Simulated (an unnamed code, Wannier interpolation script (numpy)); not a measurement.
# Strain and the Hall conductivities of Pb

How sensitive is the Hall response of Pb to the lattice?

Program: the unnamed code. Level of theory: PBEsol, plane waves, spinors with spin–orbit coupling; Wannier interpolation. Results are calculated unless marked as measured.

**1. Set-up**

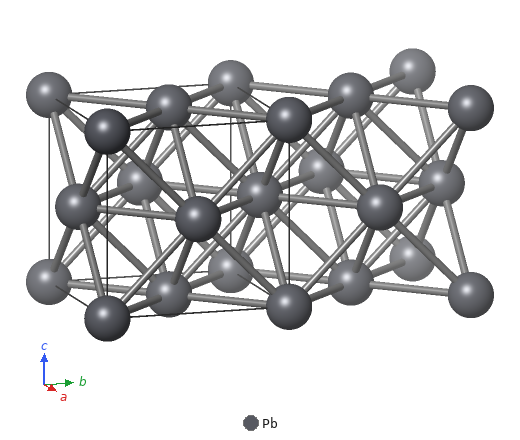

The cell as given, slightly off an axis (lead dark grey). 1×2×1 cells are drawn. This picture shows the conventional cell, with its axes. Some periodic images of atoms are drawn too.

The cell is taken from the Crystallography Open Database. 

**2. SCF on spinors, the unnamed code**

A spin Hall current needs spin–orbit coupling here, so the states are spinors from the start. The run fixes the density and the energy scale for the windows of the Wannier step. A path through the zone is solved too, as a test for the model.

The input, input.yaml:

```yaml
crystal:
  lattice:
    - [0.0, 2.47502, 2.47502]
    - [2.47502, 0.0, 2.47502]
    - [2.47502, 2.47502, 0.0]
  atoms:
    - { symbol: Pb, position: [0.0, 0.0, 0.0] }
kpoints:
  mp_grid: { grid: [7, 7, 7] }
  band_path:
    path:
      - [0.0, 0.0, 0.0]
      - [0.5, 0.0, 0.5]
      - [0.625, 0.25, 0.625]
      - [0.375, 0.375, 0.75]
      - [0.0, 0.0, 0.0]
      - [0.5, 0.5, 0.5]
    npoints: 15
scf:
  occupations: { method: fermi_dirac, width: 0.05 }
  n_extra_bands: 6
  max_iter: 120
hamiltonian:
  xc: pbesol
magnetization:
  noncollinear: true
  spin_orbit: true
output:
  write_bands: true
  eigenvalues: true
checkpoint:
  write: ck
```

The run is started by

```console
$ dft run input.yaml --threads 2 --pin off --max-ram 5120MiB --backend cpu --events-out ev --progress --plain --runs-dir out
```

Numbers of over 12 decimals in the logs are rounded to 6 here.

What it wrote:

```text
scf.n_extra_bands = 6 over 14 filled bands (N_el = 14.0): the run solves 20 bands
Engine: dft, aarch64-unknown-linux-gnu
Pseudopotentials: kind: paw_fr
Pseudopotential: Pb, paw_fr, valence charge 14, recommended cutoff 420 eV (normal), Pb.paw#standard-fr
Functional definition: PBEsol
  exchange = pbesol_x
  correlation = pbesol_c
[...]
k-point 0: bands = [... 10 lower, -0.9273, -0.9273, 15.7822, 15.7822, 19.1088, 19.1088, 19.1088, 19.1088, ... 2 higher]
  k-point 1: bands = [... 10 lower, -0.5347, -0.5347, 14.1354, 14.1354, 17.0228, 17.0228, 18.6039, 18.6039, ... 2 higher]
  k-point 2: bands = [... 10 lower, 0.6310, 0.6310, 10.2966, 10.2966, 15.8928, 15.8928, 17.7768, 17.7768, ... 2 higher]
  k-point 19: bands = [... 10 lower, 4.0707, 4.0707, 8.4951, 8.4951, 9.6097, 9.6097, 12.2452, 12.2452, ... 2 higher]
[key lines of the parts left out:]
SCF converged after 7 iterations
Magnetization: |M| = 0.0000 μB,  M = (+0.0000, +0.0000, +0.0000) μB
Free energy (F): -11792.750008 eV
Fermi energy:    10.587862 eV
```

The job ended after 3.6 s (2 threads of Arm Neoverse V1, shared host; peak memory 0.35 GiB).

Read from the output:

* Fermi energy: 10.59 eV

The run, held to time reversal, converged; its Fermi energy lies at 10.59 eV on this program's zero.

**3. Wannier functions**

Hall sums need up to millions of k-points, far too many to solve directly. Wannier functions carry the Hamiltonian from a coarse mesh to any point. States in the frozen window are kept exactly on the mesh, and the wide outer window gives the s and p orbitals states to project on.

Trial orbitals: Pb 6s and Pb 6p (8 spinor functions). The windows are counted from the Fermi energy of the run before: outer to 13.5 eV above it, frozen to 1.2 eV.

input.yaml, the sections that differ from step 2:

```yaml
kpoints:
  mp_grid: { grid: [7, 7, 7] }
checkpoint:
  read: ck
output:
  wannier:
    kmesh: [5, 5, 5]
    projections: [{ species: Pb, l: s, shell: 6 }, { species: Pb, l: p, shell: 6 }]
    seedname: w
    disentanglement: { window: [-1.08, 24.11], frozen_window: [-1.08, 11.81] }
# crystal, scf, hamiltonian, magnetization: as in step 2
```

What it wrote:

```text
[...]
Crystal: 1 atoms, lattice volume = 30.323 Å³
Basis set: ecut = 420 eV, 609 PW (Γ)
Bands: 20, of which v1, the nominal top of the filled ones, is band 14 counted from 1 (13 counted from 0)
Symmetry: 48 space group operations + 48 with time reversal
[...]
k-points: 20 of 343
Projection manifold: j_resolved (fully-relativistic pseudo-atomic orbitals)
[...]
k-point 0: bands = [... 10 lower, -0.9273, -0.9273, 15.7822, 15.7822, 19.1088, 19.1088, 19.1088, 19.1088, ... 2 higher]
  k-point 1: bands = [... 10 lower, -0.5347, -0.5347, 14.1354, 14.1354, 17.0227, 17.0227, 18.6039, 18.6039, ... 2 higher]
  k-point 2: bands = [... 10 lower, 0.6310, 0.6310, 10.2966, 10.2966, 15.8928, 15.8928, 17.7768, 17.7768, ... 2 higher]
  k-point 19: bands = [... 10 lower, 4.0707, 4.0707, 8.4951, 8.4951, 9.6097, 9.6097, 12.2452, 12.2452, ... 2 higher]
[key lines of the parts left out:]
SCF converged after 3 iterations
Magnetization: |M| = 0.0000 μB,  M = (+0.0000, +0.0000, +0.0000) μB
Free energy (F): -11792.750008 eV
Fermi energy:    10.587858 eV
```

Run time: 5.4 s. Hardware: 2 threads; peak memory 0.39 GiB.

The run warns that some states missed the solver's threshold; the test on the path below shows whether that reached the model.

The run wrote the overlaps, projections and energies for the next step.

**4. Sums over the zone**

The spin Berry curvature peaks sharply where spin–orbit coupling splits states near the Fermi energy, so the sum is repeated on finer meshes, and a temperature smooths the occupation step.

A script picks the subspace from the projections, lowers the spread by a short descent, and takes spin and orbital operators from the orthonormalised projections. Pairs of states closer than 0.02 eV are damped in the spin and orbital sums (the key broadening serves the optics alone). Meshes are rounded to multiples of the Wannier mesh, and the results are averaged over the point group, which imposes its zeros and equalities. The tops of the windows are set anew from the energies on the Wannier mesh. 

The input, berry.in:

```
seed = w
model = projections
fermi_energy = 10.58786
temperature = 100
threads = 2
electrons = 4
meshes = 35 35 35  75 75 75  110 110 110
reduce_mesh = true
outer_window = -1.08 23.52
frozen_window = -1.08 12.32
subspace_iterations = 15
spread_steps = 150
start = atomic
broadening = 0.1
bands_file = bands.tsv
path = 0 0 0  0.5 0 0.5  0.625 0.25 0.625  0.375 0.375 0.75  0 0 0  0.5 0.5 0.5
check_window = 1.5
```

The run is started by

```console
$ python berry.py berry.in
```

What it wrote:

```text
Wannier interpolation of Berry-phase quantities

 bands 28, functions 8, k-points 125 (5 5 5), neighbours 8
 states in the outer window: 12 to 16; frozen: 2 to 6
 subspace: Omega_I = 13.2362 A^2 after 14 iterations; least singular value of the projections 4.15e-01; spread descent 12 steps; share on the trial orbitals 0.9967
 total spread 19.3755 A^2
   n      centre (A)                     spread (A^2)
   1    0.0000    0.0000    0.0000     1.6061
   2    0.0000    0.0000    0.0000     1.6061
   3    0.0000    0.0000    0.0000     2.6938
   4    0.0000    0.0000    0.0000     2.6938
   5    0.0000    0.0000    0.0000     2.6939
   6    0.0000    0.0000    0.0000     2.6939
[...]
sums are averaged over 96 operations of the point group (48 with time reversal)
 Fermi level of the model for 4 electrons at 100 K: 10.6075 eV (+20 meV from the typed one)

 bands on the path within 1.5 eV of the Fermi level: miss against the run's own, r.m.s. 171.0 meV, largest 306 meV (178 levels)
 model ready after 1 s

 anomalous Hall conductivity at the Fermi level (S/cm)
   mesh            T = 0: yz          zx          xy    |  T: yz          zx          xy       seconds   points summed
   35   35   35          0.0         0.0         0.0  |         0.0         0.0         0.0       2.6     42875
   75   75   75          0.0         0.0         0.0  |         0.0         0.0         0.0       1.0     15000
  110  110  110          0.0         0.0         0.0  |         0.0         0.0         0.0       2.5     41000
 mesh 35 35 35: spin Hall z:xy x:yz y:zx      33.5      33.5      33.5; orbital    1585.9    1585.9    1585.9; Nernst   0.000   0.000   0.000
 mesh 75 75 75: spin Hall z:xy x:yz y:zx      33.3      33.3      33.3; orbital    1584.9    1584.9    1584.9; Nernst   0.000   0.000   0.000
 mesh 110 110 110: spin Hall z:xy x:yz y:zx      33.2      33.2      33.2; orbital    1585.5    1585.5    1585.5; Nernst   0.000   0.000   0.000
 largest part removed by the averaging on the shifted mesh 35 35 35 (noise of model and mesh): ahc 0, shc 0, ohc 2

 at the Fermi level, T = 100 K: states below 4.000, density of states 0.523 /eV a cell
[...]
plasma energies xx yy zz (eV):    9.407    9.407    9.407
[...]
spin Hall conductivity ((hbar/e) S/cm); rows current, columns field
   x         0.0        0.0        0.0
             0.0        0.0       33.2
             0.0      -33.2        0.0
   y         0.0        0.0      -33.2
             0.0        0.0        0.0
            33.2        0.0        0.0
   z         0.0       33.2        0.0
           -33.2        0.0        0.0
             0.0        0.0        0.0
 orbital (atom-centred) Hall conductivity ((hbar/e) S/cm); rows current, columns field
   x         0.0        0.0        0.0
             0.0        0.0     1585.5
             0.0    -1585.5        0.0
   y         0.0        0.0    -1585.5
             0.0        0.0        0.0
          1585.5        0.0        0.0
   z         0.0     1585.5        0.0
         -1585.5        0.0        0.0
             0.0        0.0        0.0
[...]
done after 8 s
```

Run time: 7.9 s. Hardware: 2 threads; peak memory 0.12 GiB; 14 s of CPU time.

The model misses the run's bands near the Fermi energy by more than 50 meV r.m.s. or 400 meV, so its sums are not taken as properties.

Read from the output:

```
least singular value of the projections            : 0.4146
miss along the path near the Fermi energy, r.m.s.  : 0.1710 eV
miss along the path near the Fermi energy, largest : 0.3059 eV
```

**5. The state with spin–orbit coupling, the unnamed code**

The cell is changed (volume strain +0.060, counted from the unstrained cell), and the chain is run anew.

The cell differs from the one that the last finished run ended in (a 3.500 → 3.569 Å, b 3.500 → 3.569 Å, c 3.500 → 3.569 Å).

input.yaml, the sections that differ from step 3:

```yaml
crystal:
  lattice:
    - [0.0, 2.52356213, 2.52356213]
    - [2.52356213, 0.0, 2.52356213]
    - [2.52356213, 2.52356213, 0.0]
  atoms:
    - { symbol: Pb, position: [0.0, 0.0, 0.0] }
kpoints:
  mp_grid: { grid: [7, 7, 7] }
  band_path:
    path:
      - [0.0, 0.0, 0.0]
      - [0.5, 0.0, 0.5]
      - [0.625, 0.25, 0.625]
      - [0.375, 0.375, 0.75]
      - [0.0, 0.0, 0.0]
      - [0.5, 0.5, 0.5]
    npoints: 15
output:
  write_bands: true
  eigenvalues: true
checkpoint:
  write: ck
# scf, hamiltonian, magnetization: as in step 3
```

The run is started by

```console
$ dft run input.yaml --threads 2 --pin off --max-ram 5120MiB --backend cpu --events-out ev --progress --plain --runs-dir out
```

What it wrote:

```text
[...]
Crystal: 1 atoms, lattice volume = 32.142 Å³
Basis set: ecut = 420 eV, 609 PW (Γ)
Bands: 20, of which v1, the nominal top of the filled ones, is band 14 counted from 1 (13 counted from 0)
Symmetry: 48 space group operations + 48 with time reversal
[...]
k-points: 20 of 343
Projection manifold: j_resolved (fully-relativistic pseudo-atomic orbitals)
[...]
k-point 0: bands = [... 10 lower, -1.3807, -1.3807, 14.5475, 14.5475, 17.8111, 17.8111, 17.8111, 17.8111, ... 2 higher]
  k-point 1: bands = [... 10 lower, -1.0122, -1.0122, 13.0234, 13.0234, 15.8018, 15.8018, 17.3379, 17.3379, ... 2 higher]
  k-point 2: bands = [... 10 lower, 0.0716, 0.0716, 9.4258, 9.4258, 14.7171, 14.7171, 16.5621, 16.5621, ... 2 higher]
  k-point 19: bands = [... 10 lower, 3.1632, 3.1632, 7.7871, 7.7871, 8.8830, 8.8830, 11.3816, 11.3816, ... 2 higher]
[key lines of the parts left out:]
SCF converged after 7 iterations
Magnetization: |M| = 0.0000 μB,  M = (+0.0000, +0.0000, +0.0000) μB
Free energy (F): -11792.734230 eV
Fermi energy:    9.778554 eV
```

Run time: 3.9 s. Hardware: 2 threads; peak memory 0.35 GiB; 7.2 s of CPU time.

Read from the output:

```yaml
fermi_energy: 9.779 eV
```

The run, held to time reversal, converged; its Fermi energy lies at 9.78 eV on this program's zero.

**6. Wannier functions**

The Wannier step is made anew for this run.

Trial orbitals: Pb 6s and Pb 6p (8 spinor functions). The windows are counted from the Fermi energy of the run before: outer to 13.0 eV above it, frozen to 1.2 eV.

input.yaml, the sections that differ from step 5:

```yaml
kpoints:
  mp_grid: { grid: [7, 7, 7] }
checkpoint:
  read: ck
output:
  wannier:
    kmesh: [5, 5, 5]
    projections: [{ species: Pb, l: s, shell: 6 }, { species: Pb, l: p, shell: 6 }]
    seedname: w
    disentanglement: { window: [-1.53, 22.81], frozen_window: [-1.53, 10.96] }
# crystal, scf, hamiltonian, magnetization: as in step 5
```

What it wrote:

```text
[...]
Crystal: 1 atoms, lattice volume = 32.142 Å³
Basis set: ecut = 420 eV, 609 PW (Γ)
Bands: 20, of which v1, the nominal top of the filled ones, is band 14 counted from 1 (13 counted from 0)
Symmetry: 48 space group operations + 48 with time reversal
[...]
k-points: 20 of 343
Projection manifold: j_resolved (fully-relativistic pseudo-atomic orbitals)
[...]
k-point 0: bands = [... 10 lower, -1.3807, -1.3807, 14.5475, 14.5475, 17.8111, 17.8111, 17.8111, 17.8111, ... 2 higher]
  k-point 1: bands = [... 10 lower, -1.0122, -1.0122, 13.0234, 13.0234, 15.8018, 15.8018, 17.3379, 17.3379, ... 2 higher]
  k-point 2: bands = [... 10 lower, 0.0716, 0.0716, 9.4258, 9.4258, 14.7171, 14.7171, 16.5621, 16.5621, ... 2 higher]
  k-point 19: bands = [... 10 lower, 3.1632, 3.1632, 7.7871, 7.7871, 8.8830, 8.8830, 11.3816, 11.3816, ... 2 higher]
[key lines of the parts left out:]
SCF converged after 3 iterations
Magnetization: |M| = 0.0000 μB,  M = (+0.0000, +0.0000, +0.0000) μB
Free energy (F): -11792.734230 eV
Fermi energy:    9.778554 eV
```

Wall time 5.8 s (2 threads); peak memory 0.4 GiB; 11 s of CPU time.

The run warns that some states missed the solver's threshold; the test on the path below shows whether that reached the model.

The run wrote the overlaps, projections and energies for the next step.

**7. Interpolation on dense meshes**

The script again builds its own model from the overlaps and sums it.

The input, berry.in:

```
seed = w
model = projections
fermi_energy = 9.77855
temperature = 100
threads = 2
electrons = 4
meshes = 35 35 35  70 70 70  110 110 110
reduce_mesh = true
outer_window = -1.53 22.25
frozen_window = -1.53 11.46
subspace_iterations = 15
spread_steps = 150
start = atomic
broadening = 0.1
bands_file = bands.tsv
path = 0 0 0  0.5 0 0.5  0.625 0.25 0.625  0.375 0.375 0.75  0 0 0  0.5 0.5 0.5
check_window = 1.5
```

The run is started by

```console
$ python berry.py berry.in
```

What it wrote:

```text
Wannier interpolation of Berry-phase quantities

 bands 28, functions 8, k-points 125 (5 5 5), neighbours 8
 states in the outer window: 12 to 16; frozen: 2 to 6
 subspace: Omega_I = 13.4260 A^2 after 14 iterations; least singular value of the projections 4.40e-01; spread descent 12 steps; share on the trial orbitals 0.9969
 total spread 19.6006 A^2
   n      centre (A)                     spread (A^2)
   1    0.0000    0.0000    0.0000     1.6043
   2    0.0000    0.0000    0.0000     1.6043
   3    0.0000    0.0000    0.0000     2.7319
   4    0.0000    0.0000    0.0000     2.7319
   5    0.0000    0.0000    0.0000     2.7320
   6    0.0000    0.0000    0.0000     2.7320
[...]
sums are averaged over 96 operations of the point group (48 with time reversal)
 Fermi level of the model for 4 electrons at 100 K: 9.7626 eV (-16 meV from the typed one)

 bands on the path within 1.5 eV of the Fermi level: miss against the run's own, r.m.s. 160.3 meV, largest 292 meV (190 levels)
 model ready after 1 s

 anomalous Hall conductivity at the Fermi level (S/cm)
   mesh            T = 0: yz          zx          xy    |  T: yz          zx          xy       seconds   points summed
   35   35   35          0.0         0.0         0.0  |         0.0         0.0         0.0       2.8     42875
   70   70   70          0.0         0.0         0.0  |         0.0         0.0         0.0       0.9     13000
  110  110  110          0.0         0.0         0.0  |         0.0         0.0         0.0       2.5     41000
 mesh 35 35 35: spin Hall z:xy x:yz y:zx      18.4      18.4      18.4; orbital    1538.3    1538.3    1538.3; Nernst   0.000   0.000   0.000
 mesh 70 70 70: spin Hall z:xy x:yz y:zx      17.9      17.9      17.9; orbital    1543.0    1543.0    1543.0; Nernst   0.000   0.000   0.000
 mesh 110 110 110: spin Hall z:xy x:yz y:zx      18.3      18.3      18.3; orbital    1540.2    1540.2    1540.2; Nernst   0.000   0.000   0.000
 largest part removed by the averaging on the shifted mesh 35 35 35 (noise of model and mesh): ahc 0, shc 0, ohc 4

 at the Fermi level, T = 100 K: states below 4.000, density of states 0.508 /eV a cell
[...]
plasma energies xx yy zz (eV):    8.511    8.511    8.511
[...]
spin Hall conductivity ((hbar/e) S/cm); rows current, columns field
   x         0.0        0.0        0.0
             0.0        0.0       18.3
             0.0      -18.3        0.0
   y         0.0        0.0      -18.3
             0.0        0.0        0.0
            18.3        0.0        0.0
   z         0.0       18.3        0.0
           -18.3        0.0        0.0
             0.0        0.0        0.0
 orbital (atom-centred) Hall conductivity ((hbar/e) S/cm); rows current, columns field
   x         0.0        0.0        0.0
             0.0        0.0     1540.2
             0.0    -1540.2        0.0
   y         0.0        0.0    -1540.2
             0.0        0.0        0.0
          1540.2        0.0        0.0
   z         0.0     1540.2        0.0
         -1540.2        0.0        0.0
             0.0        0.0        0.0
[...]
done after 8 s
```

The job ended after 8 s (2 threads; peak memory 0.12 GiB; 14 s of CPU time).

The model misses the run's bands near the Fermi energy by more than 50 meV r.m.s. or 400 meV, so its sums are not taken as properties.

Numbers from this step:

```yaml
least_singular_value_of_the_projections: 0.4401
miss_along_the_path_near_the_fermi_energy_r_m_s: 0.1603 eV
miss_along_the_path_near_the_fermi_energy_largest: 0.2917 eV
```

**8. Self-consistent run, the unnamed code**

The cell is changed (axial strain +0.040, counted from the unstrained cell), and the chain is run anew.

The cell differs from the one that the last finished run ended in (a 3.569 → 3.538 Å, b 3.569 → 3.538 Å, c 3.569 → 3.432 Å, α 60.0 → 61.0°, β 60.0 → 61.0°, γ 60.0 → 58.0°).

input.yaml, the sections that differ from step 6:

```yaml
crystal:
  lattice:
    - [0.0, 2.42695678, 2.5740208]
    - [2.42695678, 0.0, 2.5740208]
    - [2.42695678, 2.42695678, 0.0]
  atoms:
    - { symbol: Pb, position: [0.0, 0.0, 0.0] }
kpoints:
  mp_grid: { grid: [7, 7, 7] }
  band_path:
    path:
      - [0.0, 0.0, 0.0]
      - [0.0, 0.5, 0.5]
      - [0.25, 0.75, 0.5]
      - [0.0, 0.5, 0.0]
      - [0.0, 0.0, 0.0]
      - [0.5, 0.5, 0.0]
    npoints: 15
output:
  write_bands: true
  eigenvalues: true
checkpoint:
  write: ck
# scf, hamiltonian, magnetization: as in step 6
```

The run is started by

```console
$ dft run input.yaml --threads 2 --pin off --max-ram 5120MiB --backend cpu --events-out ev --progress --plain --runs-dir out
```

What it wrote:

```text
[...]
Crystal: 1 atoms, lattice volume = 30.323 Å³
Basis set: ecut = 420 eV, 569 PW (Γ)
Bands: 20, of which v1, the nominal top of the filled ones, is band 14 counted from 1 (13 counted from 0)
Symmetry: 16 space group operations + 16 with time reversal
[...]
k-points: 40 of 343
Projection manifold: j_resolved (fully-relativistic pseudo-atomic orbitals)
[...]
k-point 0: bands = [... 10 lower, -0.9290, -0.9290, 15.7780, 15.7780, 19.0796, 19.0796, 19.1541, 19.1541, ... 2 higher]
  k-point 1: bands = [... 10 lower, -0.5358, -0.5358, 14.1366, 14.1366, 17.0124, 17.0124, 18.6032, 18.6032, ... 2 higher]
  k-point 2: bands = [... 10 lower, 0.6317, 0.6317, 10.3027, 10.3027, 15.8162, 15.8162, 17.8060, 17.8060, ... 2 higher]
  k-point 39: bands = [... 10 lower, 3.7831, 3.7831, 7.3438, 7.3438, 11.1943, 11.1943, 13.6665, 13.6665, ... 2 higher]
[key lines of the parts left out:]
SCF converged after 7 iterations
Magnetization: |M| = 0.0000 μB,  M = (+0.0000, +0.0000, +0.0000) μB
Free energy (F): -11792.743416 eV
Fermi energy:    10.725372 eV
```

It took 4.8 s on 2 threads; peak memory 0.37 GiB; 9 s of CPU time.

Read from the output:

```
Fermi energy : 10.73 eV
```

The run, held to time reversal, converged; its Fermi energy lies at 10.73 eV on this program's zero.

(Part 1 of 2 ends here.)

[Logs and program files are shortened in this print: banners, set-up blocks, solver, clock and traceback lines can be left out without a mark of their own.]

[Logs are printed without paths, hosts, clocks, repeated set-up lines and the standing remarks that a program may print on its own settings, such as how far it seeks lower states.]

[Hosts, paths, dates, database ids (printed as entryN), source tags and the programs' standing remarks are cut or masked in the printed files.]

[Where a cell is said to come from a database of computed structures, the database is the Materials Project.]

[Lattice constants of own cells that a recipe calls measured were typed without a cited source.]
